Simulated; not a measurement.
# Charge state −2 of P_B in BP (F-43m), part 2 of 2

How does the lattice of BP (F-43m) respond to P_B at charge −2, and which states lie at the filling edge? The model is a cell of 54 host atoms with 1 B taken out and 1 P put in.

Plane-wave PAW DFT, r2SCAN; relaxation and single points of a defect supercell at fixed charge in a uniform background.

So far: The structure; Relaxing the atoms, r2SCAN.

**3. Levels and charges at this geometry**

Level of this step: plane-wave PAW DFT, r2SCAN; single point of a charged defect supercell on the structure relaxed with r2SCAN; PAW set soft_1.

This run also reports how far each state near the gap is spread.

Contents of qm2.point/input.yaml:

```yaml
crystal:
  checkpoint: "../qm2.relax.run"
  host: checkpoint
total_charge: -2
basis:
  ecutwfc: 500
  xc_grid: 2
hamiltonian:
  xc: r2scan
  pseudopotentials: { kind: paw, paw: { folder: soft_1 } }
kpoints:
  mp_grid: { grid: [2, 2, 2], shift: [0.5, 0.5, 0.5] }
scf:
  occupations: { method: fixed }
  max_iter: 100
output:
  forces: true
  eigenvalues: true
  charged_corrections:
    epsilon: 9.31
    static_epsilon: 9.42
    defect_position: [0.666667, 0.333333, 0.666667]
  eigenstates: { localisation: true }
  populations: true
checkpoint:
  read: "../qm2.relax.run"
  write: "../qm2.point.run"
  compress: false
  write_wavefunctions: false
  write_every: 100000
```

The run is started by

```
$ dft run input.yaml --threads 4 --pin off --max-ram 7536MiB --backend cpu --events-out ev --progress --plain --runs-dir out
```

Numbers of over 12 decimals in the logs are rounded to 6 here.

What it wrote:

```text
[...]
crystal.checkpoint: the structure is that of <dir>, a `relax` run, at its step 8: its result, under r2scan at a charge of -2 e; 54 atoms read, 0 with a starting moment; crystal.structure_sha256 for this input is
[...]
Crystal: 54 atoms, lattice volume = 630.129 Å³
Basis set: ecut = 500 eV, 16049 PW (Γ), exchange–correlation on 144×144×144 points (8 copies of the dense FFT grid, shifted against one another)
Bands: 164, of which v1, the nominal top of the filled ones, is band 110 counted from 1 (109 counted from 0)
Symmetry: 1 space group operations
[...]
k-points: 4 of 8 (time reversal used)
[...]
Stability of the state it starts from, as read at its close in the unpolarized treatment: not read negative (Ritz values of 1 − χ₀K, real part plus size of imaginary part, from 0.99 to 2.2, by its mixing steps under no symmetry)
[...]
SCF iter   1: F=—  HF=-25326.604857 eV  |F-HF|=—  |Δ(HF+E_count)|=         —  Δρ=7.29e-7  dr2=3.34e-9  dr2_τ=8.91e-11  ethr=4.81e-12  ⟨swp⟩=3.0  Hψ=1537  notcnv=0
[...]
SCF iter   2: F=-25326.604857 eV  HF=-25326.604857 eV  |F-HF|=8.26e-10  |Δ(HF+E_count)|=   1.41e-9  Δρ=4.78e-7  dr2=1.38e-9  dr2_τ=1.67e-11  ethr=1.52e-12  ⟨swp⟩=2.8  Hψ=1115  notcnv=0
SCF 1 converged in 2 iterations: F = -25326.604857 eV  dr2 = 1.38e-9
[...]
SCF converged after 2 iterations
Free energy (F): -25326.604857 eV
[...]
Internal energy: -25326.604857 eV  (E = F + TS)
E sigma→0 (E₀):  -25326.604857 eV
Fermi energy:    11.371790 eV
[...]
--- Forces (eV/Å), atoms counted from 1 ---
  atom   1  B      0.00303532     0.00337615    -0.00003667
  atom   2  P     -0.00169532     0.00096480    -0.00157077
  [... 2 atoms left out ...]
  atom   5  B      0.00394573    -0.00355375     0.00474171
  [... 16 atoms left out ...]
  atom  22  P     -0.00060593     0.00383100    -0.00267235
  [... 1 atom left out ...]
  atom  24  P     -0.00961685    -0.01217342     0.01119533
  atom  25  B      0.00012662     0.00374604     0.00351703
  [... 2 atoms left out ...]
  atom  28  P     -0.00477029     0.00677517    -0.00848195
  [... 8 atoms left out ...]
  atom  37  B      0.00421209    -0.00049814     0.00149588
  [... 2 atoms left out ...]
  atom  40  P      0.00959730    -0.00975119    -0.01085097
  [... 2 atoms left out ...]
  atom  43  B     -0.00461568    -0.00321293     0.00014936
  [... 3 atoms left out ...]
  atom  47  P      0.00256863     0.00846508     0.00293482
  [... 5 atoms left out ...]
  atom  53  B      0.00029490    -0.00001519    -0.00060925
  [... 1 atom left out ...]
  max |Σ_I F_I| component: 3.82e-3 eV/Å
--- Charged-cell corrections in eV (Makov–Payne, q = -2.000 e, ε = 9.310 of the electrons, 9.420 with the ions) ---
[...]
E_corr1          = +1.042146  (monopole, q²α_M/2εL)
  F Makov-Payne    = n/a  (the rows are of the electrons' constant alone; dft place-levels tells what screens the charge)
[...]
--- Band table (eV) ---
[...]
[... further k-points left out ...]
--- Löwdin populations: 54 sites ---
  site symbol       q [e]
     0      B      3.6750
     1      P      4.3137
  [... 2 atoms left out ...]
     4      B      3.6930
  [... 16 atoms left out ...]
    21      P      4.4973
  [... 1 atom left out ...]
    23      P      4.3564
    24      B      3.6893
  [... 2 atoms left out ...]
    27      P      4.3848
  [... 8 atoms left out ...]
    36      B      3.6929
  [... 2 atoms left out ...]
    39      P      4.3566
  [... 2 atoms left out ...]
    42      B      3.6947
  [... 3 atoms left out ...]
    46      P      4.9326
  [... 5 atoms left out ...]
    52      B      3.6952
  [... 1 atom left out ...]
  spilling = 0.011091 (of n_electrons = 220.000000)
```

Elapsed: 38 s, on 4 threads of Arm Neoverse N1, shared host; peak memory 2.6 GiB.

States next to the filling edge at the first k-point, on the run's own zero (eigenstates.tsv). The participation number counts the atoms that a state is spread over, of 54; bands count from 0.

| spin | band | energy (eV) | occupation | participation | largest share on | share |
| --- | --- | --- | --- | --- | --- | --- |
| both | 104 | 8.098 | 2.00 | 53.0 | B33 | 0.03 |
| both | 105 | 8.295 | 2.00 | 53.4 | P47 | 0.03 |
| both | 106 | 9.031 | 2.00 | 52.7 | B1 | 0.02 |
| both | 107 | 9.041 | 2.00 | 52.9 | B27 | 0.02 |
| both | 108 | 10.684 | 2.00 | 34.1 | P47 | 0.07 |
| both | 109 | 10.963 | 2.00 | 39.8 | P47 | 0.08 |
| both | 110 | 11.029 | 0.00 | 45.4 | P47 | 0.06 |
| both | 111 | 11.073 | 0.00 | 23.2 | P47 | 0.14 |
| both | 112 | 11.344 | 0.00 | 45.0 | P28 | 0.04 |
| both | 113 | 11.366 | 0.00 | 45.1 | P24 | 0.04 |
| both | 114 | 11.549 | 0.00 | 49.7 | P14 | 0.04 |

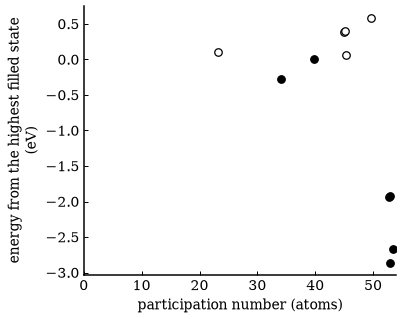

States next to the filling edge at the first k-point: energy against spread. Filled marks are occupied, open marks empty.

Löwdin populations of the atoms near the centre, and their excess over far atoms of the same element, which can also hold differences between inequivalent host sites (the log counts sites from 0):

| atom | distance from the centre (Å) | electrons | excess |
| --- | --- | --- | --- |
| P47 | 0.08 | 4.933 | 0.617 |
| P24 | 2.15 | 4.356 | 0.041 |
| P40 | 2.16 | 4.357 | 0.041 |
| P28 | 2.16 | 4.385 | 0.069 |
| P22 | 2.27 | 4.497 | 0.182 |
| B37 | 3.22 | 3.693 | 0.022 |
| B5 | 3.22 | 3.693 | 0.022 |
| B53 | 3.23 | 3.695 | 0.024 |

From the caveats of place-levels on the r2SCAN run of this state at a 2×2×2 shifted mesh, each cut to its opening words:

- charge −2: it parts from the run at its places by a charge that spreads by about 1.7 Å along one vector (1.4 Å or more is wide), by its potential at epsilon 9.31, taken [...]
- charge −2: a band-filling correction moves a carrier to the host's band edge, which changes its energy by -1.604 eV
- charge −2: filled levels lie above empty ones at the fixed electron count

**4. Summary of results**

| Item | Value |
| --- | --- |
| charge | −2 |
| total moment | none, the run has no spin polarisation |
| energy gained in the first finished relaxation of this state as set up | 3.31 eV, from the randomly displaced start |
| largest displacement from the ideal sites | 0.31 Å |
| neighbours of P47 | P 2.12, P 2.12, P 2.16, P 2.35, B 3.16, B 3.16, B 3.18, B 3.20, B 3.20 Å |
| move of P47 off its site | 0.08 Å |
| states at the filling edge | highest filled above lowest empty |

At charge −2 the cell relaxes by 3.31 eV from its start (a figure that depends in part on that start) in its first finished relaxation; after the last one (r2SCAN) atoms stand up to 0.31 Å from the ideal sites. place-levels (r2SCAN) holds charge −2 at 0 μB (lowest) and 2 μB (0.10 eV over the lowest), and puts (−1/−2) at 1.45 eV (with band filling) (no change of the lowest state) above the valence top, with a gap of 1.41 eV. The energy fell by 3.313 eV from the randomly displaced start; against the sites as typed, P22 ends farthest off, by 0.31 Å, once the mean shift is taken out. Against a neutral run at the same places, place-levels reads the difference in charge as wide (1.70 Å where it is widest against the cell, wide from 1.36 Å); the carrier so read can be that of either run. Under r2SCAN at a 2×2×2 shifted mesh, the highest filled level lies above the lowest empty one, over k-points or spin channels, which fixed occupations don't describe. Under r2SCAN at a 2×2×2 shifted mesh, the place-levels run that reads this state adds a band-filling term of -1.60 eV, which it does where it finds carriers beyond a band edge of the host. What this leaves open: r2SCAN makes the gap too small and tends to spread out bound carriers.

[Logs are printed without paths, hosts, clocks, repeated set-up lines and the standing remarks that a program may print on its own settings, such as how far it seeks lower states.]

[Hosts, paths, dates, database ids (printed as entryN), source tags and the programs' standing remarks are cut or masked in the printed files.]

[A defect's name tells the site on which it was built; relaxed atoms can leave that site.]

[For some hosts the program warned that the k-mesh of the response run may be too coarse for force constants and the static dielectric constant; such warnings are not shown here.]
